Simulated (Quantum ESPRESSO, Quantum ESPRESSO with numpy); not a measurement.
# CaS (Oldhamite): polar coupling, polarons and model mobilities, part 2 of 2

Aim: how strongly do carriers in CaS (Oldhamite) couple to the lattice, and what mobility can be expected?

Quantum ESPRESSO 7.5; DFT LDA, scalar-relativistic, plane waves, PseudoDojo norm-conserving pseudopotentials.

So far, mean eps_0 (ions relaxed, fixed cell): step 6 (modes, infrared intensities and the static constant) 13.0.

The database entry behind the starting cell differs from later determinations by our own check (0.1 to 0.3 % short, probably kX units), so it need not match the best structure at ambient conditions.

## Step 8: Models fed with these numbers (continued)

Parabolic valleys; elastic rates added, polar scattering with in-scattering (Rode's ladder). Holes at 300 K, model:

```
n = N_ionised (cm^-3)  mobility (cm²/Vs)  |S| (uV/K)  conductivity (S/cm)  power factor (uW/cm K²)
              1.00e15               31.5        1106              0.00505                  0.00618
              1.00e16               31.4         908               0.0503                   0.0414
              1.00e17               30.6         711                 0.49                    0.248
              1.00e18               27.6         519                 4.42                     1.19
              1.00e19               22.7         332                 36.4                     4.02
              1.00e20               19.7         159                  316                     7.96
```

Isotropic Froehlich model, one effective LO mode; binding, v, w, mass and radius near 0 K, while the mobility takes v and w at 300 K. Polarons, by row:

| carrier | Froehlich alpha | alpha hw (meV) | Feynman binding energy (meV) | v | w | model mass v²/w² (band masses) | radius (Å) | Hellwarth mobility at 300 K (cm²/Vs) |
| --- | --- | --- | --- | --- | --- | --- | --- | --- |
| electron | 1.48 | 60.2 | 61.6 | 3.12 | 2.75 | 1.29 | 28.2 | 46.8 |
| hole | 1.83 | 74.4 | 76.6 | 3.17 | 2.7 | 1.38 | 20.4 | 17.2 |

300 K, model. Mobility against carriers; values in cm²/Vs:

```csv
carriers (cm^-3),"electron, mobility","hole, mobility"
1.0e15,79.7,31.5
1.0e16,79.2,31.4
1.0e17,76.6,30.6
1.0e18,67.5,27.6
1.0e19,55.3,22.7
1.0e20,49,19.7
```

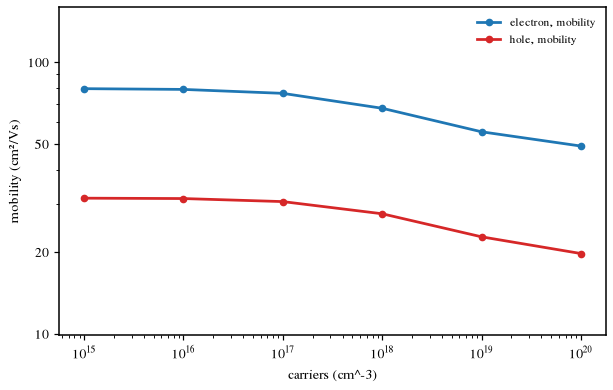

Mobility, plotted against carriers.

Models at n = N_ionised = 1e16 cm^-3; no intervalley or optical deformation scattering. Table of electron mobility by temperature; values in cm²/Vs:

| temperature (K) | Hellwarth polaron | acoustic | polar optical | impurity | total |
| --- | --- | --- | --- | --- | --- |
| 100 | 539 | 6910 | 3080 | 16500 | 1600 |
| 150 | 152 | 3760 | 560 | 26600 | 449 |
| 200 | 83.6 | 2440 | 223 | 37700 | 197 |
| 300 | 46.8 | 1330 | 85.4 | 62300 | 79.2 |
| 400 | 35.1 | 864 | 53.6 | 89500 | 50.1 |
| 500 | 29.3 | 618 | 41.2 | 1.2e5 | 38.3 |
| 700 | 23.4 | 373 | 30.9 | 1.8e5 | 28 |

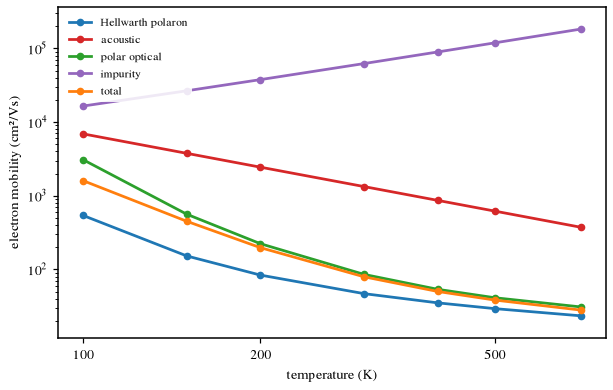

Electron mobility, plotted against temperature.

Models at n = N_ionised = 1e16 cm^-3; no intervalley or optical deformation scattering. Hole mobility against temperature; values in cm²/Vs:

```
temperature (K)  Hellwarth polaron  acoustic  polar optical  impurity  total
            100                197      2540           1220      9360    657
            150               55.6      1380            222     15200    179
            200               30.5       899           88.4     21600     78
            300               17.2       489           33.9     36000   31.4
            400                 13       318           21.3     51800   19.8
            500               10.9       227           16.3     69000   15.1
            700               8.78       137           12.3     1.1e5     11
```

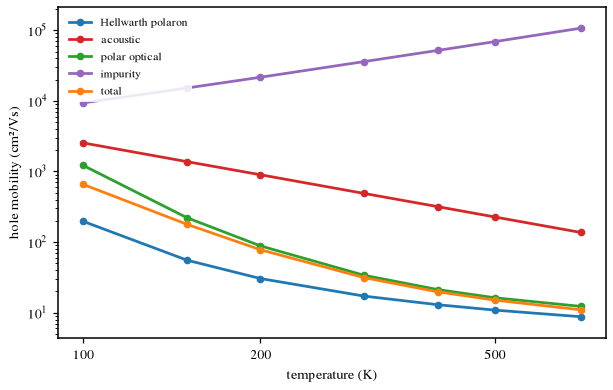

Hole mobility, plotted against temperature.

Formulas: α = (e²/4πε₀ħ)(1/ε∞ − 1/ε₀)√(m/2ħω) with the density-of-states mass of one valley; Feynman's variational v and w at temperature (Ōsaka), with Hellwarth's mobility on the conductivity mass; acoustic rate ∝ D² kT g(E)/C; Brooks–Herring impurities; elastic rates added at each energy, and the polar term solved with its in-scattering on Rode's ladder of energies E ± ħω; hydrogenic level 13.6 eV · m/ε₀² on the conductivity mass.

The models took:

| Property | Result |
| --- | --- |
| masses from | DFT LDA, scalar-relativistic, plane waves, PseudoDojo norm-conserving pseudopotentials  |
| coupling from | DFT LDA, scalar-relativistic, plane waves, PseudoDojo norm-conserving pseudopotentials  |
| ε∞ | 5.234  |
| ε static | 12.97  |
| LO energy | 40.75 meV, effective (Hellwarth-Biaggio B) |
| longitudinal modulus | 103.7 GPa |
| potential reference | deepest semicore band  |
| electron DOS mass | 0.503 m_e, one valley and band |
| electron conductivity mass | 0.406 m_e |
| electron valleys or bands | 3  |
| electron deformation potential | 5.74 eV (0.5 at least) |
| hole DOS mass | 0.769 m_e, one valley and band |
| hole conductivity mass | 0.827 m_e |
| hole valleys or bands | 3  |
| hole deformation potential | 4.82 eV (0.5 at least) |

## Step 9: Summary of results

```json
{"electron polaron": "α = 1.48, binding 61.6 meV, Hellwarth mobility (polar modes) 46.8 cm²/Vs at 300 K", "hole polaron": "α = 1.83, binding 76.6 meV, Hellwarth mobility (polar modes) 17.2 cm²/Vs at 300 K", "electron mobility, model, 300 K, 1e17 cm⁻³": "76.6 cm²/Vs", "hole mobility, model, 300 K, 1e17 cm⁻³": "30.6 cm²/Vs", "electron hydrogenic level": "32.8 meV, effective-mass donor or acceptor, conductivity mass and static constant", "electron bohr radius": "16.9 Å", "hole hydrogenic level": "66.9 meV, effective-mass donor or acceptor, conductivity mass and static constant", "hole bohr radius": "8.3 Å", "Fröhlich estimate of the gap shift": "-134.6 meV, zero-point, weak-coupling estimate", "Wannier exciton binding": "135, 22 meV, with eps_inf and with eps_static"}
```

Both carriers couple with intermediate strength, and form large polarons of raised mass. The continuum model cannot tell whether a carrier traps itself on a few atoms, as holes do in many halides and oxides. Two models stand side by side: the polaron model dresses the carrier and counts polar modes alone, while the relaxation-time model keeps the bare mass and adds acoustic and impurity scattering, so their mobilities need not agree. Hellwarth's formula also reads low where kT is well under the phonon energy, by about 3kT/2ħω. For electrons at 300 K and 1e16 cm⁻³ the polar optical scattering limits the model's mobility. For holes at 300 K and 1e16 cm⁻³ the polar optical scattering limits the model's mobility. These are closed-form models on parabolic, isotropic bands, good for trends. They leave out intervalley, optical deformation and piezoelectric scattering, so where polar coupling is weak the mobilities can be several times too high, for holes up to ten times. Semilocal functionals usually give gaps that are too small, and light masses that are too light along with them. Without spin–orbit coupling the valence top is threefold; the coupling would split off one band and change the heavy-hole masses.

Measured cost of this study's runs, whether or not they are used above (LDA, CaS, 2 atoms, cutoff 72 Ry), on shared hosts:

| program | run | k-mesh | hardware | runs | wall time |
| --- | --- | --- | --- | --- | --- |
| Quantum ESPRESSO's pw.x | SCF | 8×8×8 | 4 MPI ranks of Intel Xeon 6975P-C (Granite Rapids) | 1 | 5.5 s |
| Quantum ESPRESSO's pw.x | bands at fixed density | – | 4 MPI ranks of Intel Xeon 6975P-C (Granite Rapids) | 1 | 12 s |
| Quantum ESPRESSO's ph.x | phonons by linear response | 8×8×8 | 4 MPI ranks of Intel Xeon 6975P-C (Granite Rapids) | 1 | 67 s |
| Quantum ESPRESSO's dynmat.x | zone-centre modes, IR and Raman | 8×8×8 | 1 thread of Intel Xeon 6975P-C (Granite Rapids) | 2 | 0.57 s each |

Each time is that of one step. Some steps read the files of earlier runs, which need not all be listed here.

[Launcher and loader lines and one remark on files are left out of these logs.]

[Logs are printed without paths, hosts, clocks, repeated set-up lines and the standing remarks that a program may print on its own settings, such as how far it seeks lower states.]

[Hosts, paths, dates, database ids (printed as entryN), source tags and the programs' standing remarks are cut or masked in the printed files.]
